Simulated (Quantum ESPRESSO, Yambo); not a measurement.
## One-shot and iterated GW across 6 crystals

How far do iterated schemes move the gap beyond G0W0, and is the step the same for all crystals?

Gaps and energies not marked as measured are computed: Yambo 5.3.0, plane waves, norm-conserving files.

The database entry behind the starting cell differs from later determinations by our own check (0.1 to 0.3 % short, probably kX units), so it need not match the best structure at ambient conditions.

### Step 1. Method

Loops that did not settle are left out of this table. Each loop was run until the gap settled to 0.01 to 0.02 eV. evGW0 updates the levels in G alone, evGW those in G and W, QSGW levels and orbitals. Where a scheme ran at other bands or cutoff, its change from its own G0W0 step is added to the G0W0 column.

One of the inputs, for KCl (Sylvite):

```
HF_and_locXC
gw0
dyson
ppa
em1d
rim_cut
RandQpts= 1000000
RandGvec= 1 RL
EXXRLvcs= 66 Ry
VXCRLvcs= 264 Ry
Chimod= "HARTREE"
% BndsRnXp
 1 | 99 |
%
NGsBlkXp= 9 Ry
% LongDrXp
 1 | 1 | 1 |
%
% GbndRnge
 1 | 99 |
%
DysSolver= "n"
ExtendOut
PPAPntXp= 27.21138 eV
% QPkrange
 1 | 1 | 7 | 10 |
%
```

### Step 2. The crystals

| crystal | space group | atoms | Å³/atom | start | mesh | bands | screening cutoff (eV) |
| --- | --- | --- | --- | --- | --- | --- | --- |
| KCl (Sylvite) | Fm-3m | 2 | 31.2 | PBE | 4×4×4 | 99 | 122.5 |
| CsH (Fm-3m) | Fm-3m | 2 | 32.4 | PBEsol | 4×4×4 | 49 | 81.6 |
| LiBr (Fm-3m) | Fm-3m | 2 | 20.8 | PBE | 4×4×4 | 142 | 210.9 |
| CaCl2 (1T monolayer) | P-3m1 | 3 | a = 4.13 Å | PBE | 6×6×1 | 74 | 74.8 |
| HfS2 (1T monolayer) | P-3m1 | 3 | a = 3.65 Å | PBE | 6×6×1 | 98 | 108.8 |
| BN (P6_3/mmc) | P6_3/mmc | 4 | 9.0 | PBE | 6×6×2 | 90 | 163.3 |

### Step 3. Gaps on the mesh

In eV.

| crystal | start | G0W0 | evGW0 | evGW |
| --- | --- | --- | --- | --- |
| KCl (Sylvite) | 5.19 | 8.00 | 8.23 | 9.12 |
| CsH (Fm-3m) | 2.15 | 4.15 | 4.37 | 5.07 |
| LiBr (Fm-3m) | 4.94 | 7.88 | 8.19 | 8.92 |
| CaCl2 (1T monolayer) | 5.81 | 9.55 | 9.97 | 11.18 |
| HfS2 (1T monolayer) | 1.33 | 2.98 | 3.28 | 3.87 |
| BN (P6_3/mmc) | 4.31 | 5.64 | 5.83 | 6.34 |

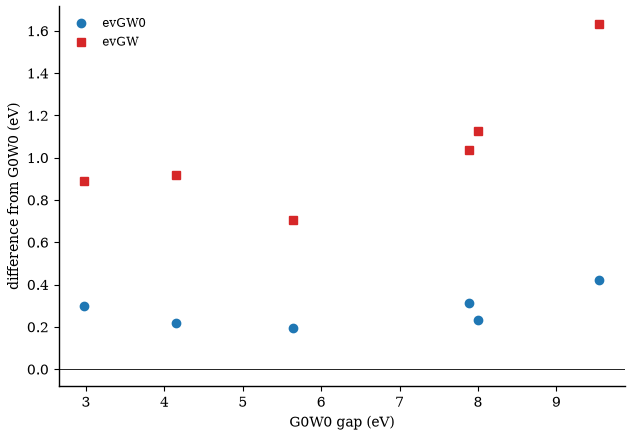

Each treatment against G0W0.

### Step 4. Differences

| treatment | crystals | mean change from G0W0 (eV) | least | most | mean change (% of the gap) |
| --- | --- | --- | --- | --- | --- |
| evGW0 | 6 | +0.28 | +0.20 | +0.42 | +5 |
| evGW | 6 | +1.05 | +0.71 | +1.63 | +18 |

### Step 5. Results

| Item | Value |
| --- | --- |
| crystals | 6 |
| nearest to G0W0 | evGW0, +0.28 eV on average |
| farthest from G0W0 | evGW, +1.05 eV on average |

What this shows: Against G0W0 the mean changes are +0.28 eV (evGW0) and +1.05 eV (evGW). Updating W usually weakens the screening, since the gap it sees is wider. Relative to its gap, HfS2 (1T monolayer) responds most to evGW: +0.89 eV on 2.98 eV. Vertex terms are left out. For CsH, HfS2 and LiBr: the many-body steps are scalar-relativistic: spin-orbit coupling is not in them.

Measured cost of this study's runs, whether or not they are used above, on shared hosts:

| program | run | level | formula | atoms | k-mesh | cutoff | bands | screening cutoff | frequencies | hardware | runs | wall time |
| --- | --- | --- | --- | --- | --- | --- | --- | --- | --- | --- | --- | --- |
| Quantum ESPRESSO's pw.x | SCF | PBE | BN; HfS2 | 3 to 4 | 9×9×1 to 9×9×4 | 50 Ry to 72 Ry | – | – | – | 8 MPI ranks of Arm Neoverse V1 | 2 | 4 to 6.7 s each |
| Quantum ESPRESSO's pw.x | bands at fixed density | PBE | BN; HfS2 | 3 to 4 | – | 50 Ry to 72 Ry | – | – | – | 8 MPI ranks of Arm Neoverse V1 | 2 | 2.9 to 3.9 s each |
| Quantum ESPRESSO's pw.x | states at fixed density | PBE | BN; HfS2 | 3 to 4 | 6×6×1 to 6×6×2 | 50 Ry to 72 Ry | 81 to 90 | – | – | 8 MPI ranks of Arm Neoverse V1 | 2 | 4.1 to 6.7 s each |
| Quantum ESPRESSO's pw.x | cell relaxation | PBE | HfS2 | 3 | 6×6×1 | 58 Ry | – | – | – | 8 MPI ranks of Arm Neoverse V1 | 1 | 99 s |
| Quantum ESPRESSO's pw.x | SCF | PBE | HfS2; LiBr; KCl | 2 to 3 | 9×9×1 to 6×6×6 | 50 Ry to 76 Ry | – | – | – | 4 MPI ranks of Arm Neoverse V1 | 3 | 5.2 to 8.7 s each |
| Quantum ESPRESSO's pw.x | bands at fixed density | PBE | HfS2; LiBr; KCl | 2 to 3 | – | 50 Ry to 76 Ry | – | – | – | 4 MPI ranks of Arm Neoverse V1 | 3 | 4.3 to 6.9 s each |
| Quantum ESPRESSO's pw.x | states at fixed density | PBE | HfS2; LiBr; KCl | 2 to 3 | 6×6×1 to 4×4×4 | 50 Ry to 76 Ry | 98 to 142 | – | – | 4 MPI ranks of Arm Neoverse V1 | 3 | 7 to 15 s each |
| Quantum ESPRESSO's pw.x | SCF | PBE | CaCl2 | 3 | 9×9×1 | 56 Ry | – | – | – | 4 MPI ranks of Arm Neoverse V2 | 1 | 13 s |
| Quantum ESPRESSO's pw.x | bands at fixed density | PBE | CaCl2 | 3 | – | 56 Ry | – | – | – | 4 MPI ranks of Arm Neoverse V2 | 1 | 10 s |
| Quantum ESPRESSO's pw.x | states at fixed density | PBE | CaCl2 | 3 | 6×6×1 | 56 Ry | 74 | – | – | 4 MPI ranks of Arm Neoverse V2 | 1 | 17 s |
| Quantum ESPRESSO's pw.x | cell relaxation | PBE | CaCl2 | 3 | 9×9×1 | 68 Ry | – | – | – | 4 MPI ranks of Arm Neoverse V2 | 1 | 2.9 min |
| Quantum ESPRESSO's pw.x | SCF | PBEsol | CsH | 2 | 6×6×6 | 64 Ry | – | – | – | 4 MPI ranks of Arm Neoverse V1 | 1 | 4.7 s |
| Quantum ESPRESSO's pw.x | bands at fixed density | PBEsol | CsH | 2 | – | 64 Ry | – | – | – | 4 MPI ranks of Arm Neoverse V1 | 1 | 7.2 s |
| Quantum ESPRESSO's pw.x | states at fixed density | PBEsol | CsH | 2 | 4×4×4 | 64 Ry | 49 | – | – | 4 MPI ranks of Arm Neoverse V1 | 1 | 5.2 s |

Each time is that of one step. Some steps read the files of earlier runs, which need not all be listed here.

[Logs are printed without paths, hosts, clocks, repeated set-up lines and the standing remarks that a program may print on its own settings, such as how far it seeks lower states.]

[Left out beforehand: crystals with runaway screening, known faults of the files or negative or very small gaps, and measured values struck by readers.]

[Hosts, paths, dates, database ids (printed as entryN), source tags and the programs' standing remarks are cut or masked in the printed files.]

[This study's Quantum ESPRESSO runs used version 7.5.]
